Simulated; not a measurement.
# Electron–phonon coupling in SnAs

SnAs, cubic, space group Fm3̄m (No. 225), a = 5.714 Å. Computed with PBEsol: phonons by linear response on 4 × 4 × 4 wavevectors.

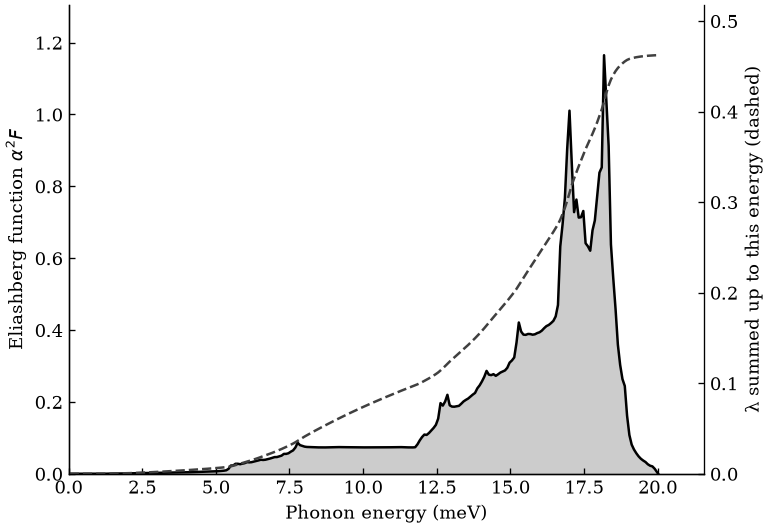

α²F counts the phonons at each energy, weighted by how strongly they scatter electrons at the Fermi level; λ is twice the integral of α²F(ω)/ω. The dashed line ends at λ = 0.46. Half of it comes from phonons under 15.7 meV. The logarithmic mean of the phonon energies, weighted by the coupling, is 13.8 meV. With μ* = 0.1 for the Coulomb repulsion the Allen–Dynes formula turns these numbers into a superconducting transition near 1 K, an estimate that depends strongly on λ and μ*.

Measured cost: 17 min on 8 threads of Intel Xeon at 2.70GHz, shared host (DFPT phonons and electron-phonon coupling, PBEsol, SnAs, 2 atoms, k-mesh 12×12×12, cutoff 1142.9 eV, q-mesh 4×4×4).
